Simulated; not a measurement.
## CH6OSSi2: molecular dynamics (part 1 of 2)

- system: CH6OSSi2
- method: UKS r2SCAN/6-31G*

The geometry comes from this level: PBE0-D4/def2-TZVP.

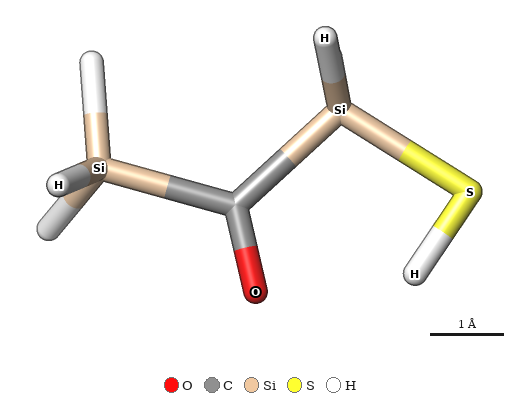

Fig. 1: The input geometry (stick view, seen on its broad side).

**Summary**

| quantity | value |
| --- | --- |
| outcome | finished |
| mean temperature over the second half | 775 K |
| trajectory | 50 steps, 25 fs |
| ensemble | nve |
| temperature in the input | 1500 K |
| time step | 0.5 fs |
| potential energy (last step) | −29765.6936 eV |
| SCF solution under orbital rotations (last step) | stable |
| largest force (length of the vector) (last step) | 3.806 eV/Å |
| dipole moment (last step) | 2.14 D |
| hardware | 4 threads of Intel Xeon, 15 GiB of memory available, shared host |
| wall time | 2.1 min (CPU time 8 min) |
| peak memory | 0.3 GiB |

**Remarks**

So short a trajectory is not equilibrated.

**Input**
```yaml
crystal:
  periodic: [false, false, false]
  atoms:
    - {symbol: O, position_ang: [-0.164256, -1.498155, -0.901334]}
    - {symbol: C, position_ang: [0.046433, -0.544104, -0.182339]}
    - {symbol: Si, position_ang: [1.318087, -0.739238, 1.269544]}
    - {symbol: Si, position_ang: [-0.876151, 1.133500, -0.517995]}
    - {symbol: S, position_ang: [-2.052892, 0.780046, -2.240119]}
    - {symbol: H, position_ang: [1.261489, 0.461229, 2.144049]}
    - {symbol: H, position_ang: [2.668144, -0.859484, 0.664118]}
    - {symbol: H, position_ang: [0.974490, -1.962369, 2.034358]}
    - {symbol: H, position_ang: [-1.668053, 1.469926, 0.695457]}
    - {symbol: H, position_ang: [0.148846, 2.196461, -0.698104]}
    - {symbol: H, position_ang: [-1.590738, -0.494813, -2.247033]}
basis:
  gaussian: {orbitals: "6-31G*"}
magnetization: {spin_polarized: true, initial_magnetization: 0}
hamiltonian: {xc: {name: r2SCAN}}
md: {timestep: 0.5 fs, n_steps: 50, ensemble: nve, temperature: 1500, initial_velocities: maxwell_boltzmann, seed: 786}
```

Run as:
```bash
dft run in.yaml --threads 4 --pin off --events-out ev --progress --plain --max-ram 10444MiB
```

**Output**
```
Functional definition: r2SCAN
  name "r2SCAN"
  cite "Furness, Kaplan, Ning, Perdew & Sun, J. Phys. Chem. Lett. 11, 8208 (2020) doi:10.1021/acs.jpclett.0c02405"
  cite "Furness, Kaplan, Ning, Perdew & Sun, J. Phys. Chem. Lett. 11, 9248 (2020) doi:10.1021/acs.jpclett.0c03077"
  parent r2scan
  parameter k0 = 0.174
  parameter k1 = 0.065
  parameter a1 = 4.9479
  exchange = r2scan_x(k0 = k0, k1 = k1, a1 = a1)
  correlation = r2scan_c
1188 factors; their error is unknown
mean field evaluation 1: about -29763.9397 eV, gradient 2.6e1 eV
mean field evaluation 2: about -29752.1875 eV, gradient 5.9e1 eV
mean field evaluation 4: about -29766.6927 eV, gradient 3.6e0 eV
mean field evaluation 8: about -29766.6571 eV, gradient 1.6e-1 eV
mean field -29766.65723774 eV, -1093.9044769218 hartree, gradient 6.3e-5 eV, S^2 0.000000; 0 other end points of the search recorded, 0 dependent functions left out
the calculation of the forces begins
reference -29766.65725117 eV, -1093.9044774155 hartree; 32, 32 occupied and 67, 67 virtual orbitals, 1188 factors
md step     0: t =     0.00 fs  T =  1500.0 K  F+E_penalty+E_count = -29766.65723774 eV  E_kin = 1.745010 eV  conserved = -29764.91222775 eV  (33 SCF iters)
these checks for a lower state are left out or cut short: starts, cluster_reference, orbital_swaps, neighbouring_geometries, increment
1188 factors; their error is unknown
mean field evaluation 16: about -29766.7226 eV, gradient 1.3e0 eV
mean field -29766.63254783 eV, -1093.9035695847 hartree, gradient 9.6e-6 eV, S^2 0.000000; 0 other end points of the search recorded, 0 dependent functions left out
the calculation of the forces begins
reference -29766.63256128 eV, -1093.9035700788 hartree; 32, 32 occupied and 67, 67 virtual orbitals, 1188 factors
md step     1: t =     0.50 fs  T =  1479.0 K  F+E_penalty+E_count = -29766.63254783 eV  E_kin = 1.720612 eV  conserved = -29764.91193549 eV  (36 SCF iters)
[... from here on the SCF iterations and repeated set-up lines of each step are left out, up to the last step ...]
md step     2: t =     1.00 fs  T =  1403.0 K  F+E_penalty+E_count = -29766.54307724 eV  E_kin = 1.632190 eV  conserved = -29764.91088688 eV  (36 SCF iters)
md step     3: t =     1.50 fs  T =  1286.1 K  F+E_penalty+E_count = -29766.40549212 eV  E_kin = 1.496210 eV  conserved = -29764.90928220 eV  (36 SCF iters)
md step     4: t =     2.00 fs  T =  1150.0 K  F+E_penalty+E_count = -29766.24521067 eV  E_kin = 1.337797 eV  conserved = -29764.90741330 eV  (36 SCF iters)
md step     5: t =     2.50 fs  T =  1019.4 K  F+E_penalty+E_count = -29766.09161224 eV  E_kin = 1.185903 eV  conserved = -29764.90570940 eV  (36 SCF iters)
md step     6: t =     3.00 fs  T =   916.9 K  F+E_penalty+E_count = -29765.97128173 eV  E_kin = 1.066639 eV  conserved = -29764.90464271 eV  (36 SCF iters)
md step     7: t =     3.50 fs  T =   856.5 K  F+E_penalty+E_count = -29765.90084409 eV  E_kin = 0.996348 eV  conserved = -29764.90449657 eV  (37 SCF iters)
md step     8: t =     4.00 fs  T =   840.3 K  F+E_penalty+E_count = -29765.88273602 eV  E_kin = 0.977551 eV  conserved = -29764.90518515 eV  (36 SCF iters)
md step     9: t =     4.50 fs  T =   859.7 K  F+E_penalty+E_count = -29765.90642733 eV  E_kin = 1.000118 eV  conserved = -29764.90630887 eV  (36 SCF iters)
md step    10: t =     5.00 fs  T =   899.9 K  F+E_penalty+E_count = -29765.95429736 eV  E_kin = 1.046894 eV  conserved = -29764.90740297 eV  (37 SCF iters)
md step    11: t =     5.50 fs  T =   945.9 K  F+E_penalty+E_count = -29766.00861242 eV  E_kin = 1.100436 eV  conserved = -29764.90817608 eV  (38 SCF iters)
md step    12: t =     6.00 fs  T =   986.4 K  F+E_penalty+E_count = -29766.05611235 eV  E_kin = 1.147522 eV  conserved = -29764.90859019 eV  (37 SCF iters)
md step    13: t =     6.50 fs  T =  1014.5 K  F+E_penalty+E_count = -29766.08894756 eV  E_kin = 1.180159 eV  conserved = -29764.90878838 eV  (37 SCF iters)
md step    14: t =     7.00 fs  T =  1026.3 K  F+E_penalty+E_count = -29766.10286411 eV  E_kin = 1.193885 eV  conserved = -29764.90897871 eV  (39 SCF iters)
md step    15: t =     7.50 fs  T =  1018.6 K  F+E_penalty+E_count = -29766.09429527 eV  E_kin = 1.184963 eV  conserved = -29764.90933228 eV  (38 SCF iters)
md step    16: t =     8.00 fs  T =   987.0 K  F+E_penalty+E_count = -29766.05807170 eV  E_kin = 1.148189 eV  conserved = -29764.90988230 eV  (39 SCF iters)
md step    17: t =     8.50 fs  T =   925.6 K  F+E_penalty+E_count = -29765.98724955 eV  E_kin = 1.076828 eV  conserved = -29764.91042163 eV  (41 SCF iters)
md step    18: t =     9.00 fs  T =   830.3 K  F+E_penalty+E_count = -29765.87643237 eV  E_kin = 0.965968 eV  conserved = -29764.91046478 eV  (38 SCF iters)
md step    19: t =     9.50 fs  T =   704.7 K  F+E_penalty+E_count = -29765.72913421 eV  E_kin = 0.819765 eV  conserved = -29764.90936922 eV  (38 SCF iters)
md step    20: t =    10.00 fs  T =   567.0 K  F+E_penalty+E_count = -29765.56655754 eV  E_kin = 0.659663 eV  conserved = -29764.90689481 eV  (38 SCF iters)
md step    21: t =    10.50 fs  T =   451.9 K  F+E_penalty+E_count = -29765.42960108 eV  E_kin = 0.525695 eV  conserved = -29764.90390591 eV  (38 SCF iters)
md step    22: t =    11.00 fs  T =   397.6 K  F+E_penalty+E_count = -29765.36479752 eV  E_kin = 0.462556 eV  conserved = -29764.90224188 eV  (38 SCF iters)
md step    23: t =    11.50 fs  T =   424.8 K  F+E_penalty+E_count = -29765.39732061 eV  E_kin = 0.494137 eV  conserved = -29764.90318352 eV  (38 SCF iters)
md step    24: t =    12.00 fs  T =   521.6 K  F+E_penalty+E_count = -29765.51286457 eV  E_kin = 0.606790 eV  conserved = -29764.90607500 eV  (38 SCF iters)
md step    25: t =    12.50 fs  T =   651.4 K  F+E_penalty+E_count = -29765.66686542 eV  E_kin = 0.757813 eV  conserved = -29764.90905270 eV  (38 SCF iters)
md step    26: t =    13.00 fs  T =   774.1 K  F+E_penalty+E_count = -29765.81135352 eV  E_kin = 0.900531 eV  conserved = -29764.91082239 eV  (38 SCF iters)
md step    27: t =    13.50 fs  T =   862.8 K  F+E_penalty+E_count = -29765.91505250 eV  E_kin = 1.003774 eV  conserved = -29764.91127866 eV  (38 SCF iters)
md step    28: t =    14.00 fs  T =   907.4 K  F+E_penalty+E_count = -29765.96660844 eV  E_kin = 1.055639 eV  conserved = -29764.91096963 eV  (37 SCF iters)
md step    29: t =    14.50 fs  T =   908.8 K  F+E_penalty+E_count = -29765.96764350 eV  E_kin = 1.057235 eV  conserved = -29764.91040860 eV  (36 SCF iters)
md step    30: t =    15.00 fs  T =   872.9 K  F+E_penalty+E_count = -29765.92525603 eV  E_kin = 1.015425 eV  conserved = -29764.90983062 eV  (37 SCF iters)
md step    31: t =    15.50 fs  T =   807.2 K  F+E_penalty+E_count = -29765.84824024 eV  E_kin = 0.939030 eV  conserved = -29764.90921018 eV  (37 SCF iters)
md step    32: t =    16.00 fs  T =   720.9 K  F+E_penalty+E_count = -29765.74704877 eV  E_kin = 0.838651 eV  conserved = -29764.90839755 eV  (37 SCF iters)
md step    33: t =    16.50 fs  T =   626.0 K  F+E_penalty+E_count = -29765.63554826 eV  E_kin = 0.728258 eV  conserved = -29764.90729032 eV  (38 SCF iters)
md step    34: t =    17.00 fs  T =   538.3 K  F+E_penalty+E_count = -29765.53213972 eV  E_kin = 0.626185 eV  conserved = -29764.90595503 eV  (37 SCF iters)
md step    35: t =    17.50 fs  T =   475.9 K  F+E_penalty+E_count = -29765.45831306 eV  E_kin = 0.553614 eV  conserved = -29764.90469886 eV  (37 SCF iters)
md step    36: t =    18.00 fs  T =   455.5 K  F+E_penalty+E_count = -29765.43383233 eV  E_kin = 0.529874 eV  conserved = -29764.90395826 eV  (37 SCF iters)
md step    37: t =    18.50 fs  T =   486.6 K  F+E_penalty+E_count = -29765.47016111 eV  E_kin = 0.566092 eV  conserved = -29764.90406902 eV  (37 SCF iters)
md step    38: t =    19.00 fs  T =   567.7 K  F+E_penalty+E_count = -29765.56550928 eV  E_kin = 0.660451 eV  conserved = -29764.90505800 eV  (36 SCF iters)
md step    39: t =    19.50 fs  T =   685.8 K  F+E_penalty+E_count = -29765.70444268 eV  E_kin = 0.797801 eV  conserved = -29764.90664187 eV  (35 SCF iters)
md step    40: t =    20.00 fs  T =   819.8 K  F+E_penalty+E_count = -29765.86212045 eV  E_kin = 0.953708 eV  conserved = -29764.90841294 eV  (36 SCF iters)
md step    41: t =    20.50 fs  T =   946.0 K  F+E_penalty+E_count = -29766.01052554 eV  E_kin = 1.100488 eV  conserved = -29764.91003769 eV  (37 SCF iters)
md step    42: t =    21.00 fs  T =  1042.2 K  F+E_penalty+E_count = -29766.12380399 eV  E_kin = 1.212481 eV  conserved = -29764.91132314 eV  (37 SCF iters)
md step    43: t =    21.50 fs  T =  1091.4 K  F+E_penalty+E_count = -29766.18178210 eV  E_kin = 1.269690 eV  conserved = -29764.91209247 eV  (38 SCF iters)
md step    44: t =    22.00 fs  T =  1083.9 K  F+E_penalty+E_count = -29766.17304858 eV  E_kin = 1.260962 eV  conserved = -29764.91208678 eV  (38 SCF iters)
md step    45: t =    22.50 fs  T =  1021.2 K  F+E_penalty+E_count = -29766.09895976 eV  E_kin = 1.187964 eV  conserved = -29764.91099559 eV  (38 SCF iters)
md step    46: t =    23.00 fs  T =   918.9 K  F+E_penalty+E_count = -29765.97774219 eV  E_kin = 1.068958 eV  conserved = -29764.90878391 eV  (38 SCF iters)
md step    47: t =    23.50 fs  T =   806.2 K  F+E_penalty+E_count = -29765.84403399 eV  E_kin = 0.937912 eV  conserved = -29764.90612219 eV  (38 SCF iters)
md step    48: t =    24.00 fs  T =   716.9 K  F+E_penalty+E_count = -29765.73826345 eV  E_kin = 0.833967 eV  conserved = -29764.90429675 eV  (38 SCF iters)
md step    49: t =    24.50 fs  T =   673.6 K  F+E_penalty+E_count = -29765.68786370 eV  E_kin = 0.783592 eV  conserved = -29764.90427153 eV  (38 SCF iters)
these checks for a lower state are left out or cut short: starts, cluster_reference, orbital_swaps, neighbouring_geometries, increment
1188 factors; their error is unknown
mean field -29765.69358014 eV, -1093.8690631586 hartree, gradient 1.0e-5 eV, S^2 0.000000; 0 other end points of the search recorded, 0 dependent functions left out
the calculation of the forces begins
reference -29765.69359381 eV, -1093.8690636609 hartree; 32, 32 occupied and 67, 67 virtual orbitals, 1188 factors
1188 factors; their error is unknown
mean field evaluation 416: about -29765.6935 eV, gradient 1.3e-1 eV
mean field -29765.69358014 eV, -1093.8690631586 hartree, gradient 1.1e-5 eV, S^2 0.000000; 1 other end points of the search recorded, 0 dependent functions left out
the calculation of the forces begins
reference -29765.69359381 eV, -1093.8690636609 hartree; 32, 32 occupied and 67, 67 virtual orbitals, 1188 factors
md step    50: t =    25.00 fs  T =   677.2 K  F+E_penalty+E_count = -29765.69358014 eV  E_kin = 0.787808 eV  conserved = -29764.90577179 eV  (36 SCF iters)
```

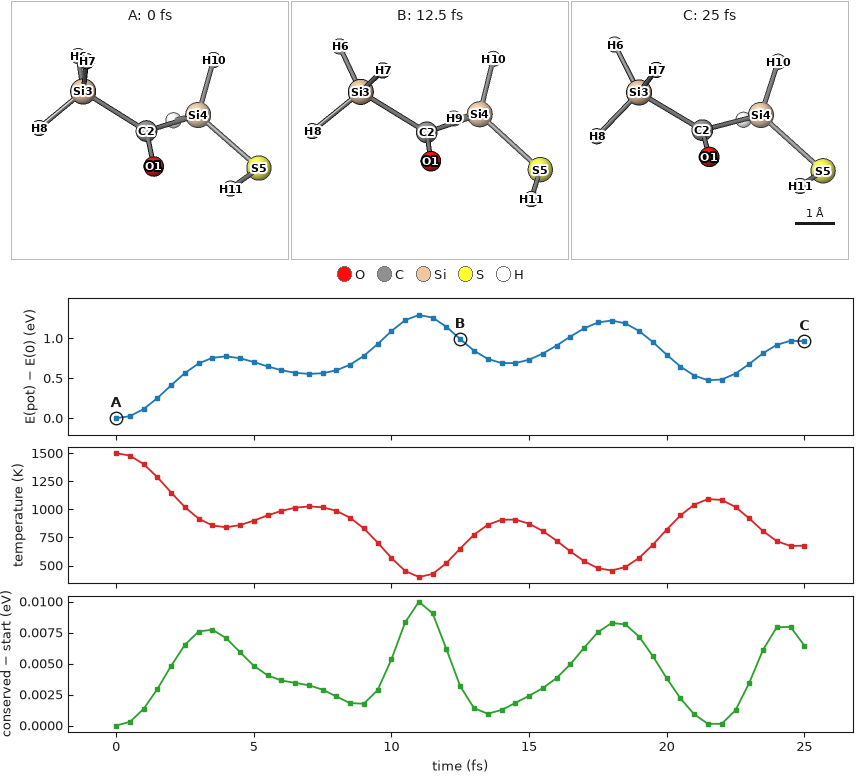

Fig. 2: Frames of the molecular dynamics (ball-and-stick, seen at a tilt) above the curves, on which the letters mark them. The trajectory kept here has 51 frames over 25 fs. The temperature starts at 1500 K, ranges from 398 to 1500 K and averages 775 K over the second half. The potential energy ends 0.964 eV above its first value. The conserved quantity stays within 0.01 eV. After an unweighted best fit of the last frame on the first, the root-mean-square displacement is 0.32 Å, and H6 has moved furthest (0.67 Å).

```
Total energy: -29765.69359381 eV, -1093.8690636609 hartree
Atom 0 at     0.091719    -1.480053    -0.810576 Å, force    -0.738804     0.983028     0.802882 eV/Å
Atom 1 at     0.002204    -0.519977    -0.025472 Å, force     0.180731    -0.282581    -1.618338 eV/Å
Atom 2 at     1.328614    -0.823786     1.344922 Å, force     1.270100    -1.721797     1.233737 eV/Å
Atom 3 at    -0.865790     1.158197    -0.613556 Å, force    -0.582142    -0.372961    -0.175778 eV/Å
Atom 4 at    -2.198988     0.832680    -2.301277 Å, force    -0.808673     3.056288     0.858191 eV/Å
Atom 5 at     1.907459     0.149549     2.467108 Å, force    -0.976182    -0.784432    -0.872832 eV/Å
Atom 6 at     2.464375    -0.971152     0.379791 Å, force     0.017854     0.173273     0.219613 eV/Å
Atom 7 at     1.110033    -2.393864     1.824437 Å, force     0.089007     2.173979    -0.319958 eV/Å
Atom 8 at    -1.724784     1.663485     0.472650 Å, force     0.146555     0.278637     0.321935 eV/Å
Atom 9 at     0.250427     2.080720    -0.962062 Å, force     0.043751    -0.005656     0.188375 eV/Å
Atom 10 at    -1.684471    -0.299089    -2.391270 Å, force     1.357802    -3.497779    -0.637826 eV/Å
Dipole moment:     0.129827     0.222470     0.362557 e Å
```

**Trajectory as extended XYZ (Å, eV, eV/Å), 19 of the 51 frames kept, from step=0 to step=50**
```
11
Properties=species:S:1:pos:R:3:forces:R:3 step=0 time_fs=0.0 energy=-29766.65724 temperature=1500.0
O    -0.1643   -1.4982   -0.9013   -0.2130  -0.9152  -0.7145
C     0.0464   -0.5441   -0.1823    0.1883   0.7385   0.5908
Si    1.3181   -0.7392    1.2695    0.0134   0.0508   0.0625
Si   -0.8762    1.1335   -0.5180   -0.0022   0.2391   0.1167
S    -2.0529    0.7800   -2.2401   -0.1108   0.0657  -0.1162
H     1.2615    0.4612    2.1440    0.0217   0.0338   0.0486
H     2.6681   -0.8595    0.6641    0.0397  -0.0233  -0.0147
H     0.9745   -1.9624    2.0344    0.0069  -0.0434   0.0177
H    -1.6681    1.4699    0.6955   -0.0164   0.0177   0.0587
H     0.1488    2.1965   -0.6981    0.0466   0.0400   0.0144
H    -1.5907   -0.4948   -2.2470    0.0258  -0.2036  -0.0640
11
Properties=species:S:1:pos:R:3:forces:R:3 step=3 time_fs=1.5 energy=-29766.40549 temperature=1286.1
O    -0.1438   -1.5018   -0.8970   -0.2296  -0.4158  -0.4105
C     0.0273   -0.5313   -0.1775    0.4970   0.0844   0.5253
Si    1.3186   -0.7469    1.2791    0.4064   1.0019  -1.8963
Si   -0.8729    1.1365   -0.5246   -0.2202   0.2025   0.2220
S    -2.0602    0.7840   -2.2412    0.2961  -1.6363  -0.4258
H     1.3239    0.3855    2.1537   -0.0080   1.0098   0.7163
H     2.6372   -0.8463    0.5964    0.0066  -0.0765   0.0524
H     1.0056   -1.8940    1.9983   -0.4587  -1.8770   1.0516
H    -1.6559    1.4777    0.7093    0.0514  -0.0522  -0.1550
H     0.1500    2.2090   -0.6834    0.0224  -0.0389  -0.0545
H    -1.6347   -0.6101   -2.3548   -0.3633   1.7981   0.3747
```
